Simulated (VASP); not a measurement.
# Dielectric calculation of GaN

GaN (2 atoms in the cell), computed with Kohn-Sham DFT of a periodic cell, PBE, VASP PAW PBE potentials, recommended, no spin polarisation (VASP 6.6.1).

The structure derives from a Materials Project entry. It belongs to a series of runs on one base structure; here: grid = ENCUT=520 k=4x4x4 EDIFF=1e-08 PREC=Accurate LREAL=False SIGMA=0.01.

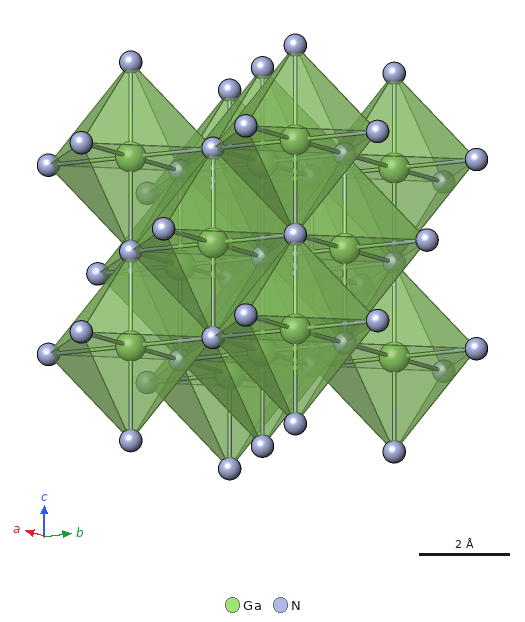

Figure 1. The structure as given in the input (polyhedral view of the cell 4 times as large as that of the calculation, set on its symmetry axes, seen at an oblique angle; polyhedra are completed across the faces of the cell).

**INCAR**
```
SYSTEM = GaN
PREC = Accurate
ENCUT = 520
EDIFF = 1E-8
ISMEAR = 0
SIGMA = 0.01
LREAL = .False.
LASPH = .True.
NELM = 100
ALGO = Normal
ISIF = 2
LWAVE = .False.
LCHARG = .False.
GGA = PE
LEPSILON = .True.
```

**KPOINTS**
```
regular mesh
0
Gamma
  4 4 4
  0 0 0
```

**POSCAR**
```
GaN
1.0
    0.0000000000      2.1352350000      2.1352350000
    2.1352350000      0.0000000000      2.1352350000
    2.1352350000      2.1352350000      0.0000000000
Ga N
1 1
Direct
    0.0000000000      0.0000000000      0.0000000000
    0.5000000000      0.5000000000      0.5000000000
```

Hardware: 1 thread of Intel Xeon (Sapphire Rapids), 64 GiB of memory available, shared host.

Launched with:
```bash
cat potpaw_PBE.64/Ga_d/POTCAR potpaw_PBE.64/N/POTCAR > POTCAR
mpirun -np 1 vasp_std > vasp.out
```

**OSZICAR**
```
N       E                     dE             d eps       ncg     rms          rms(c)
DAV:   1     0.746064187165E+02    0.74606E+02   -0.10029E+04   240   0.262E+03
DAV:   2    -0.838308775416E+01   -0.82990E+02   -0.75915E+02   243   0.317E+02
DAV:   3    -0.128852476496E+02   -0.45022E+01   -0.44842E+01   218   0.736E+01
DAV:   4    -0.129489891682E+02   -0.63742E-01   -0.63719E-01   258   0.847E+00
DAV:   5    -0.129497213372E+02   -0.73217E-03   -0.73216E-03   213   0.904E-01    0.737E+00
DAV:   6    -0.110851582154E+02    0.18646E+01   -0.53785E+00   291   0.480E+01    0.244E+00
DAV:   7    -0.110790623413E+02    0.60959E-02   -0.27364E-01   208   0.585E+00    0.155E+00
DAV:   8    -0.110656558512E+02    0.13406E-01   -0.33113E-02   223   0.274E+00    0.384E-01
DAV:   9    -0.110642404170E+02    0.14154E-02   -0.72805E-03   267   0.243E+00    0.102E-01
DAV:  10    -0.110642396315E+02    0.78548E-06   -0.44018E-04   228   0.284E-01    0.196E-02
[... 123 further cycles ...]
RMM:   3    -0.733842186264E+00    0.13466E-02   -0.81711E-03   598   0.797E-01    0.781E-01
RMM:   4    -0.765055546855E+00   -0.31213E-01   -0.63693E-03   594   0.836E-01    0.524E-02
RMM:   5    -0.767947047628E+00   -0.28915E-02   -0.34739E-04   658   0.216E-01    0.198E-02
RMM:   6    -0.768876077255E+00   -0.92903E-03   -0.26177E-05   638   0.538E-02    0.658E-03
RMM:   7    -0.768955655498E+00   -0.79578E-04   -0.29514E-06   657   0.159E-02    0.155E-03
RMM:   8    -0.768992568165E+00   -0.36913E-04   -0.33345E-07   638   0.498E-03    0.399E-04
RMM:   9    -0.768992974741E+00   -0.40658E-06   -0.50319E-08   660   0.176E-03    0.176E-04
RMM:  10    -0.768998541671E+00   -0.55669E-05   -0.54360E-09   618   0.693E-04    0.198E-05
RMM:  11    -0.768998937305E+00   -0.39563E-06   -0.28947E-09   477   0.245E-04    0.185E-05
RMM:  12    -0.768998751900E+00    0.18541E-06    0.72196E-11   256   0.870E-05    0.188E-06
```

**Parts of OUTCAR**
```
SYSTEM = GaN
   PREC = Accurate
   ENCUT = 520
   EDIFF = 1E-8
   ISMEAR = 0
   LREAL = .False.
   LASPH = .True.
   NELM = 100
   ISIF = 2
   GGA = PE
   LEPSILON = .True.

 Found      8 irreducible k-points:

 Following reciprocal coordinates:
            Coordinates               Weight
  0.000000  0.000000  0.000000      1.000000
  0.250000  0.000000  0.000000      8.000000
  0.500000  0.000000  0.000000      4.000000
  0.250000  0.250000  0.000000      6.000000
  0.500000  0.250000  0.000000     24.000000
 -0.250000  0.250000  0.000000     12.000000
   k-points           NKPTS =      8   k-points in BZ     NKDIM =      8   number of bands    NBANDS=     13
   number of dos      NEDOS =    301   number of ions     NIONS =      2
   total plane-waves  NPLWV =  13824
   dimension x,y,z NGX =    24 NGY =   24 NGZ =   24
   dimension x,y,z NGXF=    48 NGYF=   48 NGZF=   48
   ions per type =               1   1
   NGX,Y,Z   is equivalent  to a cutoff of  13.21, 13.21, 13.21 a.u.
   NGXF,Y,Z  is equivalent  to a cutoff of  26.43, 26.43, 26.43 a.u.
 SYSTEM =  GaN
   PREC   = accura    normal or accurate (medium, high low for compatibility)
   ISTART =      0    job   : 0-new  1-cont  2-samecut
   ICHARG =      2    charge: 1-file 2-atom 10-const
   ISPIN  =      1    spin polarized calculation?
   LNONCOLLINEAR =      F non collinear calculations
   LSORBIT =      F    spin-orbit coupling
   LASPH  =      T    aspherical Exc in radial PAW
   ENCUT  =  520.0 eV  38.22 Ry    6.18 a.u.   5.61  5.61  5.61*2*pi/ulx,y,z
   NELM   =    100;   NELMIN=  2; NELMDL= -5     # of ELM steps
   EDIFF  = 0.1E-07   stopping-criterion for ELM
   LREAL  =      F    real-space projection
   EDIFFG = 0.1E-06   stopping-criterion for IOM
   NSW    =      0    number of steps for IOM
   IBRION =     -1    ionic relax: 0-MD 1-quasi-New 2-CG
   NFREE  =      0    steps in history (QN), initial steepest desc. (CG)
   ISIF   =      2    stress and relaxation
   ISYM   =      2    0-nonsym 1-usesym 2-fastsym
   POTIM  = 0.5000    time-step for ionic-motion
   TEBEG  =    0.0;   TEEND  =   0.0 temperature during run
   PSTRESS=    0.0 pullay stress
   NELECT =      18.0000    total number of electrons
   NUPDOWN=      -1.0000    fix difference up-down
   EMIN   =  10.00;   EMAX   =-10.00  energy-range for DOS
   EFERMI =   0.00;   METHOD = LEGACY
   ISMEAR =     0;   SIGMA  =   0.01  broadening in eV -4-tet -1-fermi 0-gaus
   EFERMI_NEDOS =   21; number of points for ismear=-14 and -15
   IALGO  =     38    algorithm
   IMIX   =      4    mixing-type and parameters
     AMIX     =   0.40;   BMIX     =  1.00
     AMIX_MAG =   1.60;   BMIX_MAG =  1.00
  volume/ion in A,a.u.               =       9.74        65.70
  Fermi-wavevector in a.u.,A,eV,Ry     =   1.594814  3.013761 34.605481  2.543431
  Thomas-Fermi vector in A             =   2.692830
   LORBIT       =      0    0 simple, 1 ext, 2 COOP (PROOUT), +10 PAW based schemes
   GGA     = PE    functional components
   LHFCALC =     F    Hartree Fock is set to
   AEXX    =    0.0000 exact exchange contribution
   IVDW    =     0    specifies the selected vdW correction
   LEPSILON=     T    determine dielectric tensor
   LRPA    =     F    only Hartree local field effects (RPA)
 non-spin polarized calculation
 Gauss-broadening in eV      SIGMA  =   0.01
  energy-cutoff  :      520.00
  volume of cell :       19.47
 maximum number of plane-waves:       544
 NGX is ok and might be reduce to    24
   NGX = 11   NGY = 11   NGZ = 11

--------------------------------------- Ionic step        1  -------------------------------------------

 number of electron      18.0000005 magnetization

 E-fermi :   7.5028     XC(G=0): -12.8948     alpha+bet :-15.7274

 val. band max:        7.4342912799   @ k =   0.5000   0.0000   0.0000
 cond. band min:       7.9117264920   @ k =   0.5000   0.5000   0.0000
 fundamental gap:      0.4774352121
 Fermi energy:         7.5028227498

 k-point     1 :       0.0000    0.0000    0.0000
  band No.  band energies     occupation
      1      -9.4263      2.00000
      2      -6.5341      2.00000
      3      -6.5341      2.00000
      4      -6.5341      2.00000
      5      -6.4454      2.00000
      6      -6.4454      2.00000
      7       7.1307      2.00000
      8       7.1307      2.00000
      9       7.1307      2.00000
     10       9.4583      0.00000
     11      22.0649      0.00000
     12      22.0649      0.00000
     13      22.0649      0.00000

 k-point     2 :       0.2500    0.0000    0.0000
  band No.  band energies     occupation
      1      -8.3021      2.00000
      2      -6.5713      2.00000
      3      -6.5713      2.00000
      4      -6.5650      2.00000
      5      -6.4178      2.00000
      6      -6.4178      2.00000
      7       2.8451      2.00000
      8       7.2497      2.00000
      9       7.2497      2.00000
     10      12.1664      0.00000
     11      16.9672      0.00000
     12      18.5724      0.00000
     13      18.5724      0.00000

 k-point     3 :       0.5000    0.0000    0.0000
  band No.  band energies     occupation
      1      -6.7059      2.00000
      2      -6.6700      2.00000
      3      -6.6700      2.00000
      4      -6.3949      2.00000
      5      -6.3253      2.00000
      6      -6.3253      2.00000
      7      -0.5496      2.00000
      8       7.4343      2.00000
      9       7.4343      2.00000
     10      12.1090      0.00000
     11      16.4301      0.00000
     12      16.4301      0.00000
     13      16.5856      0.00000

 k-point     4 :       0.2500    0.2500    0.0000
  band No.  band energies     occupation
      1      -8.2558      2.00000
      2      -6.6160      2.00000
      3      -6.4201      2.00000
      4      -6.4201      2.00000
      5      -6.3948      2.00000
      6      -6.2817      2.00000
      7       3.8097      2.00000
      8       5.8580      2.00000
      9       5.8580      2.00000
     10      11.9128      0.00000
     11      16.3912      0.00000
     12      17.1142      0.00000
     13      20.5979      0.00000

 k-point     5 :       0.5000    0.2500    0.0000
  band No.  band energies     occupation
      1      -7.6820      2.00000
      2      -6.6217      2.00000
      3      -6.5076      2.00000
      4      -6.4307      2.00000
      5      -6.3076      2.00000
      6      -4.8160      2.00000
      7       0.8363      2.00000
      8       4.2784      2.00000
      9       5.8462      2.00000
     10      11.3067      0.00000
     11      15.7991      0.00000
     12      18.0323      0.00000
     13      19.1976      0.00000

 k-point     6 :      -0.2500    0.2500    0.0000
  band No.  band energies     occupation
      1      -7.4843      2.00000
      2      -6.5949      2.00000
      3      -6.5793      2.00000
      4      -6.5437      2.00000
      5      -6.3955      2.00000
      6      -5.6237      2.00000
      7       1.5331      2.00000
      8       3.9349      2.00000
      9       7.2391      2.00000
     10      13.7135      0.00000
     11      14.8476      0.00000
     12      17.3613      0.00000
     13      17.6167      0.00000

 [... further k-points ...]

  FORCE on cell =-STRESS in cart. coord.  units (eV):
  Direction    XX          YY          ZZ          XY          YZ          ZX
  --------------------------------------------------------------------------------------
  -------------------------------------------------------------------------------------
  Total       -0.0432218     -0.0432218     -0.0432218      0.0000000     -0.0000000      0.0000000
  in kB       -3.5566949     -3.5566949     -3.5566949      0.0000000     -0.0000000      0.0000000
  external PRESSURE =      -3.5566949 kB  Pullay stress =       0.0000000 kB

 VOLUME and BASIS-vectors are now :
 -----------------------------------------------------------------------------
  energy-cutoff  :      520.00
  volume of cell :       19.47
      direct lattice vectors                 reciprocal lattice vectors
     0.000000000  2.135235000  2.135235000    -0.234166263  0.234166263  0.234166263
     2.135235000  0.000000000  2.135235000     0.234166263 -0.234166263  0.234166263
     2.135235000  2.135235000  0.000000000     0.234166263  0.234166263 -0.234166263

 POSITION                                       TOTAL-FORCE (eV/Angst)
 -----------------------------------------------------------------------------------
      0.00000      0.00000      0.00000         0.000000      0.000000      0.000000
      2.13524      2.13524      2.13524         0.000000     -0.000000      0.000000
 -----------------------------------------------------------------------------------
    total drift:                                0.000000     -0.000000     -0.000000

  FREE ENERGIE OF THE ION-ELECTRON SYSTEM (eV)
  ---------------------------------------------------
  free  energy   TOTEN  =       -11.0642474113 eV

  energy  without entropy=      -11.0642474113  energy(sigma->0) =      -11.06424741

 HEAD OF MICROSCOPIC STATIC DIELECTRIC TENSOR (INDEPENDENT PARTICLE, excluding Hartree and local field effects)
 ------------------------------------------------------
          14.717752    -0.000000     0.000000
           0.000000    14.717752     0.000000
          -0.000000    -0.000000    14.717752
 ------------------------------------------------------

 Free energy of the ion-electron system (eV)
  ---------------------------------------------------
  ---------------------------------------------------
  free energy    TOTEN  =        -0.76899902 eV

  energy without entropy =       -0.76899902

------------------------ aborting loop because EDIFF is reached ----------------------------------------

--------------------------------------- Ionic step        2  -------------------------------------------

------------------------ aborting loop because EDIFF is reached ----------------------------------------

--------------------------------------- Ionic step        3  -------------------------------------------

 Free energy of the ion-electron system (eV)
  ---------------------------------------------------
  ---------------------------------------------------
  free energy    TOTEN  =        -0.76899875 eV

  energy without entropy =       -0.76899875

------------------------ aborting loop because EDIFF is reached ----------------------------------------

 PIEZOELECTRIC TENSOR FIELD DIRECTION 3  (e Angst)
 -----------------------------------------------------------------------------
     0.00249  0.00000 -0.00000           (  0.00002  0.00000  0.00000)
     0.00000  0.00249  0.00000           (  0.00000  0.00002  0.00000)
     0.00000 -0.00000 -0.00515           (  0.00000  0.00000 -0.00003)

 PIEZOELECTRIC TENSOR FIELD DIRECTION 3  (C/m^2)
 -----------------------------------------------------------------------------
     0.00205  0.00000 -0.00000
     0.00000  0.00205  0.00000
     0.00000 -0.00000 -0.00424

 MACROSCOPIC STATIC DIELECTRIC TENSOR (including local field effects in DFT)
 ------------------------------------------------------
          14.396860    -0.000000     0.000000
          -0.000000    14.396860     0.000000
          -0.000000    -0.000000    14.396860
 ------------------------------------------------------

 PIEZOELECTRIC TENSOR (including local field effects)  for field in x, y, z        (e  Angst)
          XX          YY          ZZ          XY          YZ          ZX
  --------------------------------------------------------------------------------
  x     0.00000     0.00000     0.00000     0.00000     0.00000     0.00000
  y     0.00000     0.00000     0.00000     0.00000     0.00000     0.00000
  z     0.00000     0.00000     0.00000     0.00000     0.00000     0.00000

 PIEZOELECTRIC TENSOR (including local field effects)  for field in x, y, z        (C/m^2)
          XX          YY          ZZ          XY          YZ          ZX
  --------------------------------------------------------------------------------
  x     0.00000     0.00000     0.00000     0.00000     0.00000     0.00000
  y     0.00000     0.00000     0.00000     0.00000     0.00000     0.00000
  z     0.00000     0.00000     0.00000     0.00000     0.00000     0.00000

 BORN EFFECTIVE CHARGES (including local field effects) (in |e|, cummulative output)
 ---------------------------------------------------------------------------------
 ion    1
    1     4.21874    -0.00000     0.00000
    2     0.00000     4.21874     0.00000
    3    -0.00000     0.00000     4.21874
 ion    2
    1    -4.21874     0.00000    -0.00000
    2    -0.00000    -4.21874    -0.00000
    3     0.00000    -0.00000    -4.21874
```

**CONTCAR**
```
GaN
   1.00000000000000
     0.0000000000000000    2.1352350000000002    2.1352350000000002
     2.1352350000000002    0.0000000000000000    2.1352350000000002
     2.1352350000000002    2.1352350000000002    0.0000000000000000
  Ga              N
     1     1
Direct
     0.0000000000000000    0.0000000000000000    0.0000000000000000
     0.5000000000000000    0.5000000000000000    0.5000000000000000

  0.00000000E+00  0.00000000E+00  0.00000000E+00
  0.00000000E+00  0.00000000E+00  0.00000000E+00
```

**Results in brief**

| quantity | value |
| --- | --- |
| outcome | converged |
| space group (tolerance 0.01 Å) | Fm-3m (225) |
| electrons treated | 18 |
| Fermi energy of the self-consistent step | 7.503 eV |
| gap on the k-point mesh | 0.48 eV |
| ε∞ (xx, yy, zz) | 14.40, 14.40, 14.40 |
| wall time | 29 s |
| peak memory | 0.14 GiB |

Settings chosen away from the usual ones: grid = ENCUT=520 k=4x4x4 EDIFF=1e-08 PREC=Accurate LREAL=False SIGMA=0.01. The settings depart from the standard set-up of this series, which can bear on the numbers.
